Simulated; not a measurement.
# Atoms in CaCl₂

CaCl₂ (space group Pbcn, No. 60), a = 6.247 Å, b = 7.566 Å and c = 6.858 Å. The picture shows the structure after relaxing cell and atoms with PBEsol.

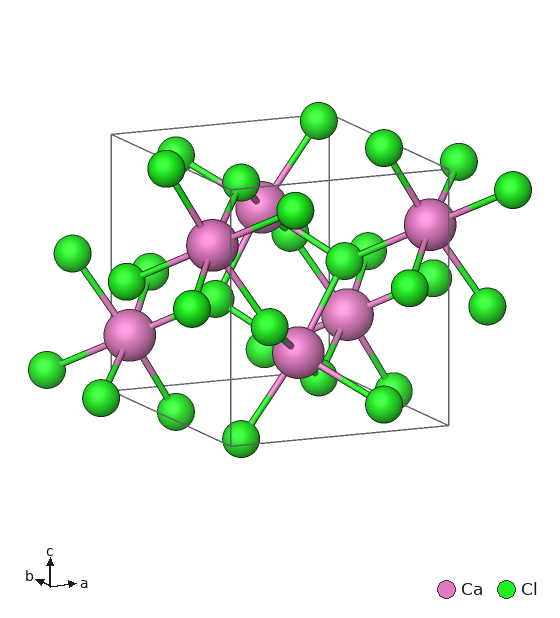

The frame is the conventional cell. Atoms beyond the cell are drawn where they complete the neighbours of those inside.

## Read from the plot

1. By how many Cl atoms is Ca surrounded, and in which shape?
2. And seen from Cl: to which atoms is it bound?
3. Which formula do these two numbers give?

## Answers

1. Six Cl, at the corners of a distorted octahedron, 2.71–2.74 Å away.
2. To three Ca.
3. Each Ca has 6 bonds to Cl and each Cl has 3 to Ca, so there are 6/3 = 2 Cl for each Ca: CaCl₂.

The structure is taken as given: this run doesn't tell whether it is the form that the compound takes at room conditions.

Cost of the run (cell relaxation, PBEsol, CaCl2, 12 atoms, k-mesh 4×4×4, cutoff 420 eV): 24 s of wall time on 4 threads of Arm Neoverse V2, shared host.
